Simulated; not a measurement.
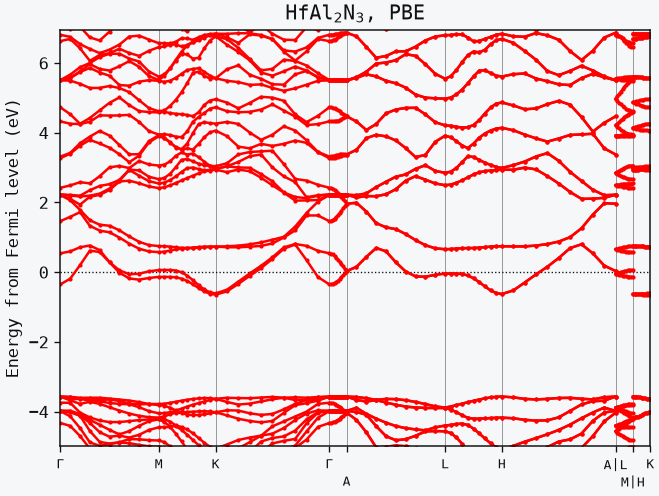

What does this figure show?

Band structure of HfAl2N3, space group P6_3mc (No. 186), 12 atoms in the cell. Method: DFT PBE, scalar-relativistic, plane waves, PAW, no spin polarisation, 12×12×4 k mesh, 420 eV cutoff, Gaussian smearing of 0.1 eV. Energies are counted from the Fermi level.

A metal: 2 bands cross the Fermi level along this path. At Γ the nearest levels lie 0.35 eV below and 0.54 eV above the Fermi level.

The structure is an invented one, so it need not be a known or stable phase. Spin-orbit coupling is left out, which matters for Hf.

Timing: the PBE single point behind this took 5.7 min of wall time on one thread of Intel Xeon at 2.5 GHz (Skylake/Cascade Lake). Shared host; development build.
